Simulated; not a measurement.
## Geometry relaxation of ZrSe₃ (part 1 of 2)

The run: geometry relaxation of ZrSe₃ (P2₁/m, 8 atoms in the cell). Method and program: DFT, PBE-D4, plane waves, PAW, no spin polarisation.

The structure derives from an entry of the Crystallography Open Database. The geometry comes from this level: PBE. Figures and captions count atoms from 1; the log counts them from 0 in places.

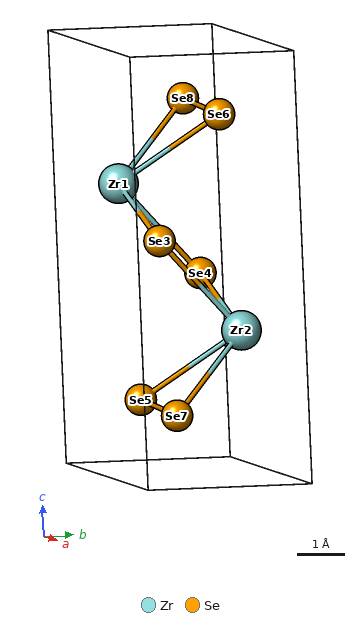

Figure 1. The starting structure (ball-and-stick view of the cell of the calculation, seen slightly off an axis; atoms are numbered from 1 in the order of the input). Near neighbours in the crystal (not all of them lie inside the picture): Zr has 8 Se at 2.72 to 2.86 Å; Se has 4 Zr at 2.74 to 2.86 Å; Se has 1 Se at 2.38 Å and 2 Zr at 2.72 to 2.75 Å.

### Results in brief

| quantity | value |
| --- | --- |
| outcome | converged |
| space group (tolerance 0.01 Å) | P2₁/m (11) |
| electrons treated | 120 |
| free energy | −41193.3771 eV |
| Fermi energy | 9.856 eV |
| pressure | 0.00 GPa |
| final volume | 188.38 Å³ |
| largest force (length of the vector) at the end | 0.003 eV/Å |
| final cell | a = 5.413 Å, b = 3.738 Å, c = 9.389 Å, α = 90.00°, β = 97.47°, γ = 90.00° |
| hardware | 4 threads of Arm Neoverse V1, 24 GiB of memory available, shared host |
| wall time | 57 s (CPU time 3.7 min) |
| peak memory | 0.86 GiB |

### The input
```yaml
crystal:
  lattice:
    - [5.3873214304, 0.0, 0.0046095467]
    - [0.0, 3.7277324751, 0.0]
    - [-1.2160866949, 0.0, 9.2356626998]
  atoms:
    - { symbol: Zr, position: [0.2854267099, 0.25, 0.659649351] }
    - { symbol: Zr, position: [0.7145732901, 0.75, 0.340350649] }
    - { symbol: Se, position: [0.7634441093, 0.25, 0.5570639381] }
    - { symbol: Se, position: [0.2365558907, 0.75, 0.4429360619] }
    - { symbol: Se, position: [0.4491443982, 0.25, 0.1708931737] }
    - { symbol: Se, position: [0.5508556018, 0.75, 0.8291068263] }
    - { symbol: Se, position: [0.889322544, 0.25, 0.161500195] }
    - { symbol: Se, position: [0.110677456, 0.75, 0.838499805] }
kpoints:
  mp_grid: { grid: [4, 6, 4] }
hamiltonian:
  xc: pbe
  dispersion: d4
scf:
  occupations: { method: fermi_dirac, width: 0.02 }
relax:
  f_tol: 0.005
  cell: {}
```

Run as:
```bash
dft run input.yaml --threads 4 --pin off --max-ram 7372MiB --backend cpu --events-out ev --progress --plain --runs-dir out
```

### Log
```
Engine: dft, aarch64-unknown-linux-gnu
Pseudopotentials: kind: paw
Pseudopotential: Zr, paw, valence charge 12, recommended cutoff 420 eV (normal), Zr.paw
Pseudopotential: Se, paw, valence charge 16, recommended cutoff 420 eV (normal), Se.paw
Functional definition: PBE
  parameter kappa = 0.804
  parameter beta = 0.06672455060314922
  exchange = pbe_x(kappa = kappa, mu = beta*pi^2/3)
  correlation = pbe_c(beta = beta)
Crystal: 8 atoms, lattice volume = 185.496 Å³
Basis set: ecut = 420 eV, 3599 PW (Γ), exchange–correlation on 80×50×128 points (8 copies of the dense FFT grid, shifted against one another)
Bands: 72, of which v1, the nominal top of the filled ones, is band 60 counted from 1 (59 counted from 0)
Symmetry: 4 space group operations
Space group: P21/m (ITA 11), of the structure as read, at distance tolerance 5.7e-5 Å
k-points: 40 of 96
Non-local potential: Zr, projectors of the file, l = 0: 3, l = 1: 2, l = 2: 2, l = 3: 2
Non-local potential: Se, projectors of the file, l = 0: 2, l = 1: 2, l = 2: 3, l = 3: 1
PAW form: soft (Blöchl's): semilocal exchange-correlation on the pseudo side does not see the compensation charge
PAW one-centre angular grid: Zr, 590 points (default); XC on 64 Gauss nodes
PAW one-centre angular grid: Se, 590 points (default); XC on 64 Gauss nodes
Initial density: superposition of atomic densities (neutral atoms: chi_scale 0, normalization atom), corrected by the library's trained network
Initial wavefunctions: pseudopotential atomic-orbital guess
Functional: x = pbe(κ = 0.804, μ = 0.2195149727645171), c = pbe(β = 0.06672455060314922)
SCF iter   1: F=—  HF=-41193.374963 eV  |F-HF|=—  |Δ(HF+E_count)|=         —  Δρ=4.27e-3  dr2=8.12e-2  ethr=1.77e-3  ⟨swp⟩=6.0  Hψ=10442  notcnv=0  defer=16
preconditioner: auto → Resta (q_TF=auto, 2.537 Å⁻¹)  ε∞=5.5  [insulator: Δε(μ)=0.144 eV  Ē_g=8.557 eV  σ=0.020 eV  W_gap=0.94  n_scr=52 (ndim 8)  ℏωp=18.1 eV  f_vac=0.037  D(μ)=0.09/eV (n_scr^D=0)  ε∞_Penn≈5.5]
SCF iter   2: F=—  HF=-41193.369757 eV  |F-HF|=—  |Δ(HF+E_count)|=   5.21e-3  Δρ=2.17e-3  dr2=6.20e-3  ethr=6.76e-5  ⟨swp⟩=2.0  Hψ=3649  notcnv=0  defer=187
preconditioner: auto → LDOS  [insulator: Δε(μ)=0.051 eV  Ē_g=8.584 eV  σ=0.020 eV  W_gap=0.55  n_scr=52 (ndim 8)  ℏωp=18.1 eV  f_vac=0.037  D(μ)=0.61/eV (n_scr^D=2)  ε∞_Penn≈5.4  β→1.0]
SCF iter   3: F=—  HF=-41193.373821 eV  |F-HF|=—  |Δ(HF+E_count)|=   4.06e-3  Δρ=1.22e-3  dr2=9.64e-3  ethr=5.16e-6  ⟨swp⟩=2.0  Hψ=5386  notcnv=0  defer=187
SCF iter   4: F=—  HF=-41193.372539 eV  |F-HF|=—  |Δ(HF+E_count)|=   1.28e-3  Δρ=4.17e-4  dr2=8.66e-4  ethr=5.16e-6  ⟨swp⟩=2.0  Hψ=3775  notcnv=0  defer=187
SCF iter   5: F=—  HF=-41193.372386 eV  |F-HF|=—  |Δ(HF+E_count)|=   1.53e-4  Δρ=8.44e-5  dr2=1.90e-5  ethr=7.22e-7  ⟨swp⟩=2.0  Hψ=3359  notcnv=0  defer=187
SCF iter   6: F=—  HF=-41193.372385 eV  |F-HF|=—  |Δ(HF+E_count)|=   6.57e-7  Δρ=2.37e-5  dr2=1.72e-6  ethr=1.58e-8  ⟨swp⟩=2.0  Hψ=3679  notcnv=0  defer=187
SCF iter   7: F=—  HF=-41193.372385 eV  |F-HF|=—  |Δ(HF+E_count)|=   4.60e-7  Δρ=6.82e-6  dr2=1.41e-7  ethr=1.43e-9  ⟨swp⟩=2.0  Hψ=3772  notcnv=0  defer=187
SCF iter   8: F=-41193.372385 eV  HF=-41193.372385 eV  |F-HF|=5.28e-9  |Δ(HF+E_count)|=   6.66e-8  Δρ=2.64e-6  dr2=2.32e-8  ethr=8.33e-11  ⟨swp⟩=4.0  Hψ=9844  notcnv=0
SCF 1 converged in 8 iterations: F = -41193.372385 eV  dr2 = 2.32e-8
  greatest PAW one-centre occupation: 1.000 electrons in one spin orbital (limit 2), on the Se atom at site 5 (counted from 0), in its partial waves of l = 2
relax step   1: F+E_penalty+E_count = -41193.37238548 eV  Δ(F+E_penalty+E_count) = +0.000e0 eV  max|allowed force component| = 1.085e-2 eV/Å  Δτ_max = 0.0000 Å  P = +0.539 GPa  Ω = 185.496 Å³  (8 SCF iters, dr2 threshold 1.00e-7 eV, accepted)
Crystal: 8 atoms, lattice volume = 191.464 Å³
Basis set: ecut = 420 eV, 3721 PW (Γ), exchange–correlation on 80×50×128 points (8 copies of the dense FFT grid, shifted against one another)
Initial density: handed on by an earlier stage of this run
Initial wavefunctions: those handed on with the density
iter 1 solved again at ethr=1.45e-4 eV; its pass at ethr=3.10e-3 eV (dr2=1.74e-1 eV) is discarded
SCF iter   1: F=—  HF=-41193.399801 eV  |F-HF|=—  |Δ(HF+E_count)|=         —  Δρ=5.21e-3  dr2=1.75e-1  ethr=1.45e-4  ⟨swp⟩=1.8  Hψ=11747  notcnv=0
preconditioner: auto → Resta (q_TF=auto, 2.524 Å⁻¹)  ε∞=5.3  [insulator: Δε(μ)=0.105 eV  Ē_g=8.549 eV  σ=0.020 eV  W_gap=0.86  n_scr=56 (ndim 8)  ℏωp=17.8 eV  f_vac=0.065  D(μ)=0.24/eV (n_scr^D=0)  ε∞_Penn≈5.3]
SCF iter   2: F=—  HF=-41193.369935 eV  |F-HF|=—  |Δ(HF+E_count)|=   2.99e-2  Δρ=2.27e-3  dr2=1.08e-2  ethr=1.45e-4  ⟨swp⟩=2.6  Hψ=4024  notcnv=0
SCF iter   3: F=—  HF=-41193.367491 eV  |F-HF|=—  |Δ(HF+E_count)|=   2.44e-3  Δρ=9.15e-4  dr2=2.03e-3  ethr=8.98e-6  ⟨swp⟩=2.4  Hψ=5091  notcnv=0
SCF iter   4: F=—  HF=-41193.367431 eV  |F-HF|=—  |Δ(HF+E_count)|=   6.00e-5  Δρ=2.90e-4  dr2=1.96e-4  ethr=1.69e-6  ⟨swp⟩=2.0  Hψ=5542  notcnv=0
SCF iter   5: F=—  HF=-41193.367537 eV  |F-HF|=—  |Δ(HF+E_count)|=   1.06e-4  Δρ=1.09e-4  dr2=3.24e-5  ethr=1.64e-7  ⟨swp⟩=2.0  Hψ=5191  notcnv=0
SCF iter   6: F=—  HF=-41193.367551 eV  |F-HF|=—  |Δ(HF+E_count)|=   1.37e-5  Δρ=3.15e-5  dr2=3.69e-6  ethr=2.70e-8  ⟨swp⟩=2.0  Hψ=5071  notcnv=0
SCF iter   7: F=-41193.367555 eV  HF=-41193.367555 eV  |F-HF|=1.25e-7  |Δ(HF+E_count)|=   4.22e-6  Δρ=8.20e-6  dr2=1.67e-7  ethr=6.67e-10  ⟨swp⟩=4.3  Hψ=10141  notcnv=0
SCF 2 converged in 7 iterations: F = -41193.367555 eV  dr2 = 1.67e-7
relax step   2: F+E_penalty+E_count = -41193.36755538 eV  Δ(F+E_penalty+E_count) = +4.830e-3 eV  max|allowed force component| = 8.150e-2 eV/Å  Δτ_max = 0.0558 Å  P = -0.472 GPa  Ω = 191.464 Å³  energy of the carried Pulay correction = -5.799e-4 eV  (7 SCF iters, dr2 threshold 8.00e-7 eV, rejected (line search))
Crystal: 8 atoms, lattice volume = 188.212 Å³
Basis set: ecut = 420 eV, 3661 PW (Γ), exchange–correlation on 80×50×128 points (8 copies of the dense FFT grid, shifted against one another)
iter 1 solved again at ethr=5.82e-5 eV; its pass at ethr=3.10e-3 eV (dr2=6.99e-2 eV) is discarded
SCF iter   1: F=—  HF=-41193.389963 eV  |F-HF|=—  |Δ(HF+E_count)|=         —  Δρ=3.91e-3  dr2=7.28e-2  ethr=5.82e-5  ⟨swp⟩=2.2  Hψ=11734  notcnv=0
preconditioner: auto → Resta (q_TF=auto, 2.531 Å⁻¹)  ε∞=5.5  [insulator: Δε(μ)=0.125 eV  Ē_g=8.504 eV  σ=0.020 eV  W_gap=0.91  n_scr=52 (ndim 8)  ℏωp=18.0 eV  f_vac=0.040  D(μ)=0.15/eV (n_scr^D=0)  ε∞_Penn≈5.5]
SCF iter   2: F=—  HF=-41193.376832 eV  |F-HF|=—  |Δ(HF+E_count)|=   1.31e-2  Δρ=1.87e-3  dr2=6.49e-3  ethr=5.82e-5  ⟨swp⟩=2.4  Hψ=4001  notcnv=0
SCF iter   3: F=—  HF=-41193.375309 eV  |F-HF|=—  |Δ(HF+E_count)|=   1.52e-3  Δρ=6.73e-4  dr2=1.02e-3  ethr=5.41e-6  ⟨swp⟩=2.0  Hψ=4027  notcnv=0
SCF iter   4: F=—  HF=-41193.375299 eV  |F-HF|=—  |Δ(HF+E_count)|=   1.00e-5  Δρ=2.23e-4  dr2=1.00e-4  ethr=8.52e-7  ⟨swp⟩=2.0  Hψ=5652  notcnv=0
SCF iter   5: F=—  HF=-41193.375326 eV  |F-HF|=—  |Δ(HF+E_count)|=   2.61e-5  Δρ=6.45e-5  dr2=1.16e-5  ethr=8.37e-8  ⟨swp⟩=2.0  Hψ=5188  notcnv=0
SCF iter   6: F=—  HF=-41193.375333 eV  |F-HF|=—  |Δ(HF+E_count)|=   7.75e-6  Δρ=2.27e-5  dr2=1.86e-6  ethr=9.63e-9  ⟨swp⟩=2.0  Hψ=5192  notcnv=0
SCF iter   7: F=—  HF=-41193.375335 eV  |F-HF|=—  |Δ(HF+E_count)|=   1.51e-6  Δρ=6.46e-6  dr2=1.02e-7  ethr=1.55e-9  ⟨swp⟩=2.0  Hψ=3761  notcnv=0
SCF iter   8: F=—  HF=-41193.375335 eV  |F-HF|=—  |Δ(HF+E_count)|=   1.11e-7  Δρ=1.97e-6  dr2=9.95e-9  ethr=8.52e-11  ⟨swp⟩=2.0  Hψ=4403  notcnv=0
SCF iter   9: F=—  HF=-41193.375335 eV  |F-HF|=—  |Δ(HF+E_count)|=   4.44e-9  Δρ=9.67e-7  dr2=3.25e-9  ethr=8.29e-12  ⟨swp⟩=2.0  Hψ=5201  notcnv=0
SCF iter  10: F=—  HF=-41193.375335 eV  |F-HF|=—  |Δ(HF+E_count)|=  7.42e-10  Δρ=3.53e-7  dr2=3.92e-10  ethr=2.71e-12  ⟨swp⟩=2.0  Hψ=5092  notcnv=0
SCF iter  11: F=-41193.375335 eV  HF=-41193.375335 eV  |F-HF|=4.37e-11  |Δ(HF+E_count)|=  3.78e-10  Δρ=1.11e-7  dr2=4.11e-11  ethr=1.00e-12  ⟨swp⟩=4.0  Hψ=10163  notcnv=0
SCF 3 converged in 11 iterations: F = -41193.375335 eV  dr2 = 4.11e-11
relax step   3: F+E_penalty+E_count = -41193.37533496 eV  Δ(F+E_penalty+E_count) = -2.949e-3 eV  max|allowed force component| = 4.488e-2 eV/Å  Δτ_max = 0.0092 Å  P = -0.283 GPa  Ω = 188.212 Å³  energy of the carried Pulay correction = -2.662e-4 eV  (11 SCF iters, accepted)
Crystal: 8 atoms, lattice volume = 188.322 Å³
Basis set: ecut = 420 eV, 3665 PW (Γ), exchange–correlation on 80×50×128 points (8 copies of the dense FFT grid, shifted against one another)
iter 1 solved again at ethr=7.35e-7 eV; its pass at ethr=3.10e-3 eV (dr2=8.82e-4 eV) is discarded
SCF iter   1: F=—  HF=-41193.376160 eV  |F-HF|=—  |Δ(HF+E_count)|=         —  Δρ=5.28e-4  dr2=8.67e-4  ethr=7.35e-7  ⟨swp⟩=2.1  Hψ=9225  notcnv=0
preconditioner: auto → Resta (q_TF=auto, 2.531 Å⁻¹)  ε∞=5.4  [insulator: Δε(μ)=0.127 eV  Ē_g=8.537 eV  σ=0.020 eV  W_gap=0.91  n_scr=52 (ndim 8)  ℏωp=17.9 eV  f_vac=0.043  D(μ)=0.14/eV (n_scr^D=0)  ε∞_Penn≈5.4]
SCF iter   2: F=—  HF=-41193.375990 eV  |F-HF|=—  |Δ(HF+E_count)|=   1.70e-4  Δρ=2.43e-4  dr2=1.27e-4  ethr=7.23e-7  ⟨swp⟩=2.0  Hψ=3119  notcnv=0
SCF iter   3: F=—  HF=-41193.375972 eV  |F-HF|=—  |Δ(HF+E_count)|=   1.82e-5  Δρ=5.57e-5  dr2=9.77e-6  ethr=1.05e-7  ⟨swp⟩=2.0  Hψ=4763  notcnv=0
SCF iter   4: F=—  HF=-41193.375972 eV  |F-HF|=—  |Δ(HF+E_count)|=   2.10e-7  Δρ=2.53e-5  dr2=1.29e-6  ethr=8.14e-9  ⟨swp⟩=2.2  Hψ=5153  notcnv=0
SCF iter   5: F=-41193.375972 eV  HF=-41193.375972 eV  |F-HF|=8.15e-8  |Δ(HF+E_count)|=   1.98e-7  Δρ=6.91e-6  dr2=1.51e-7  ethr=2.60e-10  ⟨swp⟩=4.0  Hψ=10181  notcnv=0
SCF 4 converged in 5 iterations: F = -41193.375972 eV  dr2 = 1.51e-7
relax step   4: F+E_penalty+E_count = -41193.37597174 eV  Δ(F+E_penalty+E_count) = -6.368e-4 eV  max|allowed force component| = 3.729e-2 eV/Å  Δτ_max = 0.0074 Å  P = -0.101 GPa  Ω = 188.322 Å³  energy of the carried Pulay correction = -2.769e-4 eV  (5 SCF iters, dr2 threshold 3.12e-7 eV, accepted)
Crystal: 8 atoms, lattice volume = 188.571 Å³
Basis set: ecut = 420 eV, 3673 PW (Γ), exchange–correlation on 80×50×128 points (8 copies of the dense FFT grid, shifted against one another)
iter 1 solved again at ethr=2.00e-6 eV; its pass at ethr=3.10e-3 eV (dr2=2.40e-3 eV) is discarded
SCF iter   1: F=—  HF=-41193.377286 eV  |F-HF|=—  |Δ(HF+E_count)|=         —  Δρ=1.09e-3  dr2=2.35e-3  ethr=2.00e-6  ⟨swp⟩=2.0  Hψ=10087  notcnv=0
preconditioner: auto → Resta (q_TF=auto, 2.530 Å⁻¹)  ε∞=5.4  [insulator: Δε(μ)=0.117 eV  Ē_g=8.541 eV  σ=0.020 eV  W_gap=0.89  n_scr=52 (ndim 8)  ℏωp=17.9 eV  f_vac=0.049  D(μ)=0.18/eV (n_scr^D=0)  ε∞_Penn≈5.4]
SCF iter   2: F=—  HF=-41193.376731 eV  |F-HF|=—  |Δ(HF+E_count)|=   5.55e-4  Δρ=5.48e-4  dr2=5.10e-4  ethr=1.96e-6  ⟨swp⟩=2.0  Hψ=3781  notcnv=0
SCF iter   3: F=—  HF=-41193.376625 eV  |F-HF|=—  |Δ(HF+E_count)|=   1.06e-4  Δρ=1.06e-4  dr2=3.31e-5  ethr=4.25e-7  ⟨swp⟩=2.0  Hψ=5206  notcnv=0
SCF iter   4: F=—  HF=-41193.376651 eV  |F-HF|=—  |Δ(HF+E_count)|=   2.62e-5  Δρ=5.06e-5  dr2=7.45e-6  ethr=2.76e-8  ⟨swp⟩=2.0  Hψ=3516  notcnv=0
SCF iter   5: F=—  HF=-41193.376652 eV  |F-HF|=—  |Δ(HF+E_count)|=   6.28e-7  Δρ=1.55e-5  dr2=6.21e-7  ethr=6.21e-9  ⟨swp⟩=2.0  Hψ=4886  notcnv=0
SCF iter   6: F=—  HF=-41193.376652 eV  |F-HF|=—  |Δ(HF+E_count)|=   1.14e-8  Δρ=5.93e-6  dr2=1.17e-7  ethr=8.58e-11  ⟨swp⟩=4.7  Hψ=10574  notcnv=0
SCF iter   7: F=-41193.376652 eV  HF=-41193.376652 eV  |F-HF|=4.85e-9  |Δ(HF+E_count)|=   6.14e-8  Δρ=1.74e-6  dr2=1.05e-8  ethr=8.58e-11  ⟨swp⟩=4.0  Hψ=9571  notcnv=0
SCF 5 converged in 7 iterations: F = -41193.376652 eV  dr2 = 1.05e-8
relax step   5: F+E_penalty+E_count = -41193.37665210 eV  Δ(F+E_penalty+E_count) = -6.804e-4 eV  max|allowed force component| = 1.920e-2 eV/Å  Δτ_max = 0.0152 Å  P = -0.023 GPa  Ω = 188.571 Å³  energy of the carried Pulay correction = -3.011e-4 eV  (7 SCF iters, dr2 threshold 1.03e-7 eV, accepted)
Crystal: 8 atoms, lattice volume = 188.388 Å³
Basis set: ecut = 420 eV, 3663 PW (Γ), exchange–correlation on 80×50×128 points (8 copies of the dense FFT grid, shifted against one another)
iter 1 solved again at ethr=3.29e-7 eV; its pass at ethr=3.10e-3 eV (dr2=3.95e-4 eV) is discarded
SCF iter   1: F=—  HF=-41193.376754 eV  |F-HF|=—  |Δ(HF+E_count)|=         —  Δρ=3.92e-4  dr2=4.01e-4  ethr=3.29e-7  ⟨swp⟩=2.1  Hψ=9316  notcnv=0
preconditioner: auto → Resta (q_TF=auto, 2.531 Å⁻¹)  ε∞=5.4  [insulator: Δε(μ)=0.129 eV  Ē_g=8.542 eV  σ=0.020 eV  W_gap=0.92  n_scr=52 (ndim 8)  ℏωp=17.9 eV  f_vac=0.047  D(μ)=0.14/eV (n_scr^D=0)  ε∞_Penn≈5.4]
SCF iter   2: F=—  HF=-41193.376681 eV  |F-HF|=—  |Δ(HF+E_count)|=   7.31e-5  Δρ=2.05e-4  dr2=5.67e-5  ethr=3.29e-7  ⟨swp⟩=2.0  Hψ=3369  notcnv=0
SCF iter   3: F=—  HF=-41193.376691 eV  |F-HF|=—  |Δ(HF+E_count)|=   1.07e-5  Δρ=6.51e-5  dr2=9.18e-6  ethr=4.73e-8  ⟨swp⟩=2.1  Hψ=3691  notcnv=0
SCF iter   4: F=—  HF=-41193.376694 eV  |F-HF|=—  |Δ(HF+E_count)|=   2.09e-6  Δρ=2.07e-5  dr2=7.79e-7  ethr=7.65e-9  ⟨swp⟩=2.1  Hψ=4805  notcnv=0
SCF iter   5: F=—  HF=-41193.376694 eV  |F-HF|=—  |Δ(HF+E_count)|=   1.91e-7  Δρ=4.78e-6  dr2=5.21e-8  ethr=6.49e-10  ⟨swp⟩=2.0  Hψ=5200  notcnv=0
SCF iter   6: F=-41193.376694 eV  HF=-41193.376694 eV  |F-HF|=8.16e-9  |Δ(HF+E_count)|=   2.22e-8  Δρ=2.03e-6  dr2=1.18e-8  ethr=1.92e-11  ⟨swp⟩=4.5  Hψ=10408  notcnv=0
SCF 6 converged in 6 iterations: F = -41193.376694 eV  dr2 = 1.18e-8
relax step   6: F+E_penalty+E_count = -41193.37669369 eV  Δ(F+E_penalty+E_count) = -4.159e-5 eV  max|allowed force component| = 3.307e-2 eV/Å  Δτ_max = 0.0071 Å  P = +0.023 GPa  Ω = 188.388 Å³  energy of the carried Pulay correction = -2.833e-4 eV  (6 SCF iters, dr2 threshold 2.30e-8 eV, accepted)
Crystal: 8 atoms, lattice volume = 188.383 Å³
iter 1 solved again at ethr=2.95e-8 eV; its pass at ethr=3.10e-3 eV (dr2=3.54e-5 eV) is discarded
```
